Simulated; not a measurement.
**Ti₅CO₁₁: single-point calculation**

The run: single-point calculation of Ti₅CO₁₁ (slab, 17 atoms in the cell). Method and program: DFT, PBEsol, plane waves, PAW, no spin polarisation.

The structure derives from an entry of the Crystallography Open Database. Figures and captions count atoms from 1; the log counts them from 0 in places.

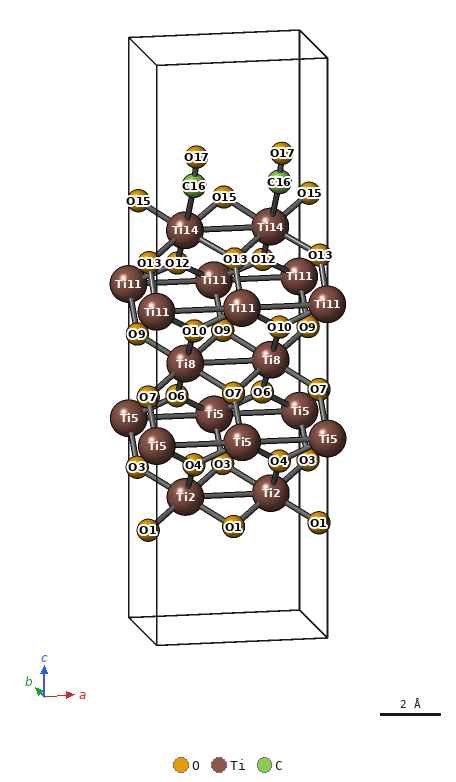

*The structure (ball-and-stick view of the 2 × 1 repeat of the cell, with the vacuum cut short, seen slightly off an axis; atoms are numbered from 1 in the order of the input). An atom can appear more than once, as a periodic image.*

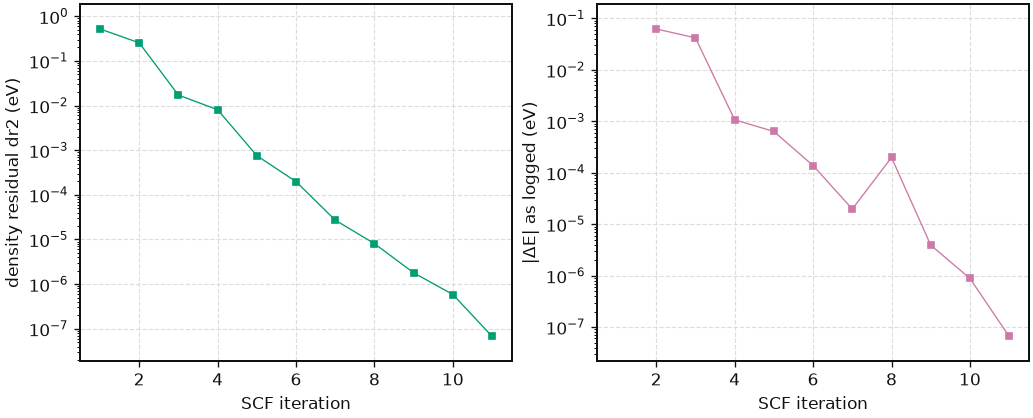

*Convergence of the self-consistent field: density residual dr2 and size of the energy change against the SCF iteration.*

The residual falls at every step.

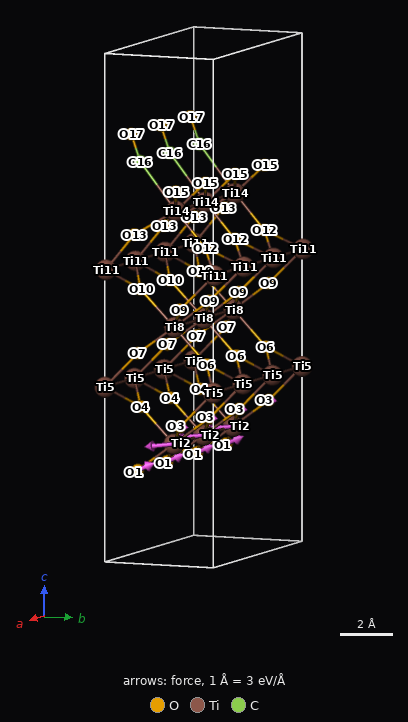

*Forces on the atoms as pink arrows (ball-and-stick view of the 3 × 1 repeat of the cell, with the vacuum cut short, seen slightly off an axis; atoms are numbered from 1 in the order of the input); the smallest are left out.*

The largest act on Ti2 (3.87 eV/Å); O1 (2.49 eV/Å). The geometry is not a stationary point of this energy.

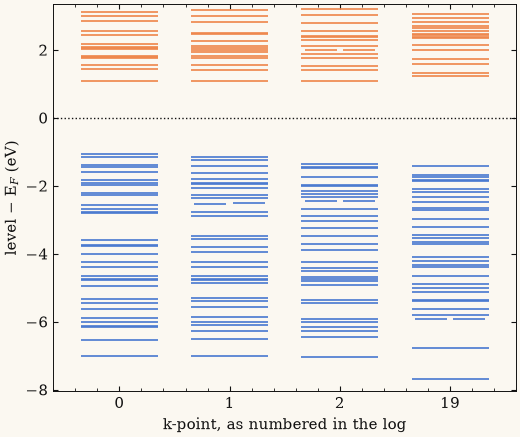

*Kohn–Sham levels near the Fermi level (dotted) at the few k-points that the log prints; levels within 0.02 eV of each other stand side by side.*

Among these points the highest filled and lowest empty levels are 2.13 eV apart; the gap on the full mesh, 2.11 eV, has an edge at a point that isn't printed.

These pictures come from the run below.

**Input**
```yaml
crystal:
  lattice:
    - [2.9389940179, 0.0, 0.0]
    - [0.0, 4.5912476121, 0.0]
    - [0.0, 0.0, 31.128235525]
  atoms:
    - { symbol: O, position: [0.0, 0.3044387438, 0.2730639837] }
    - { symbol: Ti, position: [0.5, 0.5, 0.3019082191] }
    - { symbol: O, position: [0.0, 0.6955612562, 0.3307524544] }
    - { symbol: O, position: [0.5, 0.1955612562, 0.3468112993] }
    - { symbol: Ti, position: [0.0, 0.0, 0.3756555345] }
    - { symbol: O, position: [0.5, 0.8044387438, 0.4044997699] }
    - { symbol: O, position: [0.0, 0.3044387438, 0.4205586147] }
    - { symbol: Ti, position: [0.5, 0.5046737557, 0.449353385] }
    - { symbol: O, position: [0.0, 0.6920807314, 0.4782475135] }
    - { symbol: O, position: [0.5, 0.1925110143, 0.4950983209] }
    - { symbol: Ti, position: [0.0, 0.009785844, 0.5239010054] }
    - { symbol: O, position: [0.5, 0.7888726837, 0.5517046651] }
    - { symbol: O, position: [0.0, 0.2722853967, 0.5702287544] }
    - { symbol: Ti, position: [0.5, 0.5187423937, 0.5962905927] }
    - { symbol: O, position: [0.0, 0.6544154884, 0.6269270184] }
    - { symbol: C, position: [0.5, 1.1917112693, 0.6558488023] }
    - { symbol: O, position: [0.5, 1.1079548411, 0.6900130303] }
basis:
  ecutwfc: 420
  xc_grid: 1
kpoints:
  mp_grid: { grid: [9, 6, 1] }
hamiltonian:
  xc: pbesol
scf:
  occupations: { method: gaussian, width: 0.05 }
output:
  forces: true
  eigenvalues: true
efield:
  axis: 3
  dipole_correction: true
  ramp_width: 0.04
```

Run as:
```bash
dft run input.yaml --threads 2 --pin off --max-ram 5120MiB --backend cpu --events-out ev --progress --plain --runs-dir out
```

**What the program printed**
```
Engine: dft, x86_64-unknown-linux-gnu
Pseudopotentials: kind: paw
Pseudopotential: O, paw, valence charge 6, recommended cutoff 420 eV (normal), O.paw
Pseudopotential: Ti, paw, valence charge 12, recommended cutoff 420 eV (normal), Ti.paw
Pseudopotential: C, paw, valence charge 4, recommended cutoff 420 eV (normal), C.paw
Functional definition: PBEsol
  exchange = pbesol_x
  correlation = pbesol_c
Crystal: 17 atoms, lattice volume = 420.033 Å³
Basis set: ecut = 420 eV, 8175 PW (Γ)
Bands: 82, of which v1, the nominal top of the filled ones, is band 65 counted from 1 (64 counted from 0)
Symmetry: 2 space group operations
Space group: Pm (ITA 6), of the structure as read, at distance tolerance 7.5e-5 Å
k-points: 20 of 54 (time reversal used)
Non-local potential: O, projectors of the file, l = 0: 2, l = 1: 2, l = 2: 1
Non-local potential: Ti, projectors of the file, l = 0: 3, l = 1: 2, l = 2: 3, l = 3: 1
Non-local potential: C, projectors of the file, l = 0: 2, l = 1: 2, l = 2: 1
PAW form: soft (Blöchl's): semilocal exchange-correlation on the pseudo side does not see the compensation charge
PAW frozen core: O, regenerated for the run's functional, and the local potential with it (the file was generated under x = pbe(κ = 0.804, μ = 0.2195149727645171), c = pbe(β = 0.06672455060314922))
PAW frozen core: Ti, regenerated for the run's functional, and the local potential with it (the file was generated under x = pbe(κ = 0.804, μ = 0.2195149727645171), c = pbe(β = 0.06672455060314922))
PAW frozen core: C, regenerated for the run's functional, and the local potential with it (the file was generated under x = pbe(κ = 0.804, μ = 0.2195149727645171), c = pbe(β = 0.06672455060314922))
PAW one-centre angular grid: O, 110 points (default); XC on 64 Gauss nodes
PAW one-centre angular grid: Ti, 590 points (default); XC on 64 Gauss nodes
PAW one-centre angular grid: C, 110 points (default); XC on 64 Gauss nodes
Initial density: superposition of atomic densities (neutral atoms: chi_scale 0, normalization atom), corrected by the library's trained network
Initial wavefunctions: pseudopotential atomic-orbital guess
Functional: x = pbesol(κ = 0.804, μ = 0.12345679012345678), c = pbesol(β = 0.046)
SCF iter   1: F=—  HF=-18802.824390 eV  |F-HF|=—  |Δ(HF+E_count)|=         —  Δρ=1.17e-2  dr2=5.21e-1  ethr=1.77e-3  p=0.067 e·Å  D=2.88e-2 V/Å  ΔV_dip=-0.90 eV  dr2_dipole=3.35e-4  V_vac-E_F(+/−)=5.31/6.21 eV  ⟨swp⟩=7.2  Hψ=7207  notcnv=0
efield: sawtooth ramp at fractional position 0.9615 (placed from the atoms, in the widest stretch of the axis that holds none; the zero of the levels goes with the place), width 0.0400; the density the first Hamiltonian is built on has a dipole p = 0.067 e·Å; the dipole correction subtracts the counter field D = 2.88e-2 V/Å, which shifts the + side's vacuum level by -0.90 eV against the − side's; the planar-averaged density in the ramp window peaks in size at 1.9e-6 e/Å³
preconditioner: auto → Resta (q_TF=auto, 2.244 Å⁻¹)  ε∞=4.1  [insulator: Δε(μ)=1.926 eV  Ē_g=9.751 eV  σ=0.050 eV  W_gap=1.00  n_scr=70 (ndim 8)  ℏωp=17.2 eV  f_vac=0.545  D(μ)=0.00/eV (n_scr^D=0)  ε∞_Penn≈4.1  vacuum switching on, ρ_ref=6.9e-3 e/Å³]
SCF iter   2: F=—  HF=-18802.761890 eV  |F-HF|=—  |Δ(HF+E_count)|=   6.25e-2  Δρ=7.87e-3  dr2=2.55e-1  ethr=4.01e-4  p=0.073 e·Å  D=3.17e-2 V/Å  ΔV_dip=-0.99 eV  dr2_dipole=8.13e-5  V_vac-E_F(+/−)=5.44/6.43 eV  ⟨swp⟩=2.1  Hψ=2897  notcnv=0  defer=212
SCF iter   3: F=—  HF=-18802.720030 eV  |F-HF|=—  |Δ(HF+E_count)|=   4.19e-2  Δρ=2.17e-3  dr2=1.72e-2  ethr=1.96e-4  p=0.075 e·Å  D=3.24e-2 V/Å  ΔV_dip=-1.01 eV  dr2_dipole=2.29e-4  V_vac-E_F(+/−)=5.46/6.47 eV  ⟨swp⟩=2.5  Hψ=2210  notcnv=0  defer=212
SCF iter   4: F=—  HF=-18802.718962 eV  |F-HF|=—  |Δ(HF+E_count)|=   1.07e-3  Δρ=1.32e-3  dr2=8.07e-3  ethr=1.33e-5  p=0.076 e·Å  D=3.26e-2 V/Å  ΔV_dip=-1.01 eV  dr2_dipole=1.67e-6  V_vac-E_F(+/−)=5.46/6.48 eV  ⟨swp⟩=2.5  Hψ=2407  notcnv=0  defer=212
SCF iter   5: F=—  HF=-18802.718328 eV  |F-HF|=—  |Δ(HF+E_count)|=   6.35e-4  Δρ=4.51e-4  dr2=7.56e-4  ethr=6.21e-6  p=0.077 e·Å  D=3.32e-2 V/Å  ΔV_dip=-1.03 eV  dr2_dipole=3.97e-5  V_vac-E_F(+/−)=5.47/6.50 eV  ⟨swp⟩=2.0  Hψ=2150  notcnv=0  defer=212
SCF iter   6: F=—  HF=-18802.718466 eV  |F-HF|=—  |Δ(HF+E_count)|=   1.38e-4  Δρ=2.01e-4  dr2=1.98e-4  ethr=5.82e-7  p=0.076 e·Å  D=3.29e-2 V/Å  ΔV_dip=-1.02 eV  dr2_dipole=1.92e-7  V_vac-E_F(+/−)=5.47/6.49 eV  ⟨swp⟩=2.4  Hψ=2208  notcnv=0  defer=212
SCF iter   7: F=—  HF=-18802.718485 eV  |F-HF|=—  |Δ(HF+E_count)|=   1.97e-5  Δρ=7.87e-5  dr2=2.71e-5  ethr=1.53e-7  p=0.077 e·Å  D=3.30e-2 V/Å  ΔV_dip=-1.03 eV  dr2_dipole=2.24e-7  V_vac-E_F(+/−)=5.46/6.49 eV  ⟨swp⟩=2.0  Hψ=2418  notcnv=0  defer=203
SCF iter   8: F=—  HF=-18802.718683 eV  |F-HF|=—  |Δ(HF+E_count)|=   1.98e-4  Δρ=4.21e-5  dr2=8.07e-6  ethr=2.09e-8  p=0.076 e·Å  D=3.29e-2 V/Å  ΔV_dip=-1.03 eV  dr2_dipole=1.20e-9  V_vac-E_F(+/−)=5.46/6.49 eV  ⟨swp⟩=2.0  Hψ=2252  notcnv=0  defer=203
SCF iter   9: F=—  HF=-18802.718687 eV  |F-HF|=—  |Δ(HF+E_count)|=   3.92e-6  Δρ=1.93e-5  dr2=1.79e-6  ethr=6.21e-9  p=0.076 e·Å  D=3.29e-2 V/Å  ΔV_dip=-1.02 eV  dr2_dipole=1.35e-10  V_vac-E_F(+/−)=5.46/6.48 eV  ⟨swp⟩=2.0  Hψ=2145  notcnv=0  defer=203
SCF iter  10: F=—  HF=-18802.718688 eV  |F-HF|=—  |Δ(HF+E_count)|=   8.82e-7  Δρ=1.14e-5  dr2=5.85e-7  ethr=1.37e-9  p=0.076 e·Å  D=3.29e-2 V/Å  ΔV_dip=-1.02 eV  dr2_dipole=4.56e-10  V_vac-E_F(+/−)=5.46/6.48 eV  ⟨swp⟩=2.1  Hψ=2334  notcnv=0  defer=203
SCF iter  11: F=-18802.718688 eV  HF=-18802.718688 eV  |F-HF|=3.50e-8  |Δ(HF+E_count)|=   6.58e-8  Δρ=3.90e-6  dr2=6.74e-8  ethr=7.69e-11  p=0.076 e·Å  D=3.29e-2 V/Å  ΔV_dip=-1.02 eV  dr2_dipole=1.40e-9  V_vac-E_F(+/−)=5.46/6.48 eV  ⟨swp⟩=10.4  Hψ=7894  notcnv=0
SCF 1 converged in 11 iterations: F = -18802.718688 eV  dr2 = 6.74e-8
  greatest PAW one-centre occupation: 0.999 electrons in one spin orbital (limit 2), on the Ti atom at site 4 (counted from 0), in its partial waves of l = 0
SCF converged after 11 iterations
Free energy (F): -18802.718688 eV
Harris-Foulkes:  -18802.718688 eV  (|F-HF|=3.50e-8)
Internal energy: -18802.718688 eV  (E = F + TS)
E sigma→0 (E₀):  -18802.718688 eV
Fermi energy:    0.466408 eV
Dipole field:    D = 0.032844 V/Å  (p = 0.076239 e·Å, saw-weighted, corrected)
Work function:   Φ+ = 5.4585 eV   Φ− = 6.4809 eV
Levels:          The Fermi level and band energies are counted from a zero that moves with the ramp; work functions are not
--- Per-component energies (eV) ---
  E_band       = -2194.957251
  E_kinetic    = 3359.453384
  E_local      = -211830.310863  (includes V_loc(G=0)·N_el)
  E_nonlocal   = 580.463905
  E_hartree    = 104308.023924
  E_xc         = -1331.219625
  E_vxc        = -1693.157888  (∫ρ·V_xc dr)
  E_paw        = -6869.140019  (= ΣΔE_a)
  E_vpaw       = -1229.363116  (= ΣTr[D̂ρ^β])
  E_aug_tail   = 0.027480  (compensation charges beyond the density's cutoff)
  E_efield     = 0.001252  (sawtooth field / dipole correction)
  E_vefield    = 1.928523  (∫n·V_field dr)
  E_ewald      = 92978.875684
  E_core_change = 1.106189  (= ΣΔE_core)
  E_smearing   = -0.000000  (= −TS)
  E_closure    = -0.000000  (closes the sum)
  Σ components = -18802.718688   (vs F -18802.718688, Δ=0.00e0)
--- Forces (eV/Å), atoms counted from 1 ---
  atom   1  O      0.00000000     2.26961757     1.01271556
  atom   2  Ti     0.00000000    -3.82912896    -0.54313195
  atom   3  O      0.00000000     1.08331508    -0.05903576
  atom   4  O      0.00000000     0.44257546    -0.34922564
  atom   5  Ti     0.00000000     0.06555701    -0.00140450
  atom   6  O      0.00000000     0.05389012    -0.06030104
  atom   7  O      0.00000000    -0.09449255     0.00396503
  atom   8  Ti     0.00000000     0.02070579    -0.00194253
  atom   9  O      0.00000000    -0.00997568    -0.00616239
  atom  10  O      0.00000000    -0.00513869     0.00433302
  atom  11  Ti     0.00000000    -0.00433916    -0.00136428
  atom  12  O      0.00000000     0.00855657    -0.00648603
  atom  13  O      0.00000000     0.01157070     0.00920848
  atom  14  Ti     0.00000000    -0.01206824     0.00270907
  atom  15  O      0.00000000    -0.00111653    -0.00071687
  atom  16  C      0.00000000    -0.00306624     0.00484380
  atom  17  O      0.00000000     0.00324158    -0.00828007
  max |Σ_I F_I| component: 2.96e-4 eV/Å
--- Band table (eV; the first three rows and the last of 20) ---
  k-point 0: bands = ["-56.9814", "-56.9494", "-56.9325", "-56.7332", "-56.6066", "-33.4150", "-33.3778", "-33.3653", "-33.2963", "-33.2634", "-33.2547", "-33.2168", "-33.1936", "-33.1899", "-33.1358", "-33.0662", "-33.0541", "-32.9909", "-32.8417", "-32.7941", "-23.8325", "-18.4667", "-18.1283", "-17.6045", "-17.3775", "-17.3015", "-16.8878", "-16.7835", "-16.6585", "-16.3884", "-15.7377", "-8.8012", "-6.5377", "-6.0844", "-5.6976", "-5.6725", "-5.5460", "-5.4345", "-5.1715", "-4.9913", "-4.8678", "-4.4907", "-4.3067", "-4.2673", "-4.1813", "-3.9239", "-3.7709", "-3.5363", "-3.3200", "-3.2727", "-3.1262", "-2.3477", "-2.3038", "-2.2154", "-2.1113", "-1.8132", "-1.7585", "-1.5272", "-1.4470", "-1.3789", "-1.1364", "-0.9838", "-0.9124", "-0.6865", "-0.5907", "1.5521", "1.9083", "2.0148", "2.2153", "2.2519", "2.2732", "2.4752", "2.5072", "2.5410", "2.6469", "2.8869", "3.0147", "3.3085", "3.4688", "3.5679", "3.8943", "4.1820"]
  k-point 1: bands = ["-56.9813", "-56.9491", "-56.9329", "-56.7332", "-56.6066", "-33.4173", "-33.3787", "-33.3680", "-33.2970", "-33.2624", "-33.2535", "-33.2164", "-33.1932", "-33.1896", "-33.1363", "-33.0655", "-33.0538", "-32.9910", "-32.8418", "-32.7941", "-23.8318", "-18.3835", "-18.0913", "-17.6318", "-17.3929", "-17.3106", "-16.9197", "-16.7982", "-16.6828", "-16.4033", "-15.7445", "-8.8128", "-6.5470", "-6.0397", "-5.7989", "-5.6245", "-5.5437", "-5.4108", "-5.1042", "-4.9389", "-4.8448", "-4.3971", "-4.3200", "-4.2705", "-4.1922", "-3.9319", "-3.7756", "-3.4954", "-3.3397", "-3.1145", "-3.0042", "-2.4197", "-2.3170", "-2.0681", "-2.0553", "-1.8915", "-1.8065", "-1.6032", "-1.4928", "-1.4668", "-1.3365", "-1.1478", "-0.9424", "-0.7900", "-0.6917", "1.5560", "1.8664", "2.0318", "2.2097", "2.2943", "2.4088", "2.4638", "2.5054", "2.5688", "2.7348", "2.9199", "2.9722", "3.2912", "3.4554", "3.6305", "3.8744", "4.0796"]
  k-point 2: bands = ["-56.9810", "-56.9485", "-56.9336", "-56.7332", "-56.6066", "-33.4218", "-33.3805", "-33.3732", "-33.2985", "-33.2607", "-33.2511", "-33.2157", "-33.1922", "-33.1887", "-33.1375", "-33.0643", "-33.0532", "-32.9911", "-32.8418", "-32.7942", "-23.8303", "-18.1594", "-18.0005", "-17.6952", "-17.4695", "-17.3918", "-16.9521", "-16.8428", "-16.7017", "-16.4345", "-15.7586", "-8.8355", "-6.5735", "-5.9861", "-5.8131", "-5.7037", "-5.5388", "-5.4639", "-4.9994", "-4.8945", "-4.4457", "-4.3448", "-4.2812", "-4.2117", "-4.0334", "-3.9471", "-3.7845", "-3.4185", "-3.2483", "-3.0109", "-2.7939", "-2.5876", "-2.4228", "-2.2209", "-1.9935", "-1.9846", "-1.8547", "-1.7900", "-1.6763", "-1.5542", "-1.5079", "-1.2748", "-1.0191", "-0.9807", "-0.8841", "1.5387", "1.8667", "1.9886", "2.2215", "2.3360", "2.4691", "2.4699", "2.5814", "2.7580", "2.8432", "2.8789", "3.0207", "3.2434", "3.5007", "3.6606", "3.8302", "3.8587"]
  k-point 19: bands = ["-56.9366", "-56.9040", "-56.8898", "-56.6898", "-56.5607", "-33.6995", "-33.6701", "-33.6253", "-33.3339", "-33.3233", "-33.2743", "-33.2545", "-33.2441", "-33.2389", "-33.2272", "-33.2067", "-33.1667", "-33.0237", "-32.9506", "-32.8920", "-23.6440", "-17.5085", "-17.3895", "-17.3286", "-17.1195", "-17.0008", "-16.9725", "-16.8685", "-16.7202", "-16.4515", "-15.6749", "-8.4303", "-7.2206", "-6.2982", "-5.4547", "-5.4502", "-5.3296", "-5.1745", "-4.9253", "-4.8969", "-4.6664", "-4.5435", "-4.4342", "-4.2057", "-3.9361", "-3.8753", "-3.7396", "-3.6399", "-3.2436", "-3.1962", "-3.0795", "-2.9936", "-2.7390", "-2.5184", "-2.2630", "-2.2020", "-2.0124", "-1.8691", "-1.7233", "-1.6338", "-1.4070", "-1.3592", "-1.2899", "-1.2064", "-0.9620", "1.7012", "1.7855", "2.0407", "2.1876", "2.4523", "2.6145", "2.8132", "2.8394", "2.9047", "2.9318", "3.0046", "3.1203", "3.1552", "3.2972", "3.3884", "3.5079", "3.9098"]
```

**Results in brief**

| quantity | value |
| --- | --- |
| outcome | converged |
| electrons treated | 130 |
| free energy | −18802.7187 eV |
| Fermi energy | 0.466 eV |
| gap on the k-point mesh | 2.11 eV |
| largest force (length of the vector) | 3.867 eV/Å |
| hardware | 2 threads of Intel Xeon (Granite Rapids), 32 GiB of memory available, shared host |
| wall time | 23 s (CPU time 46 s) |
| peak memory | 0.99 GiB |

**Remarks**

Settings chosen away from the usual ones: basis.xc_grid set to 1.
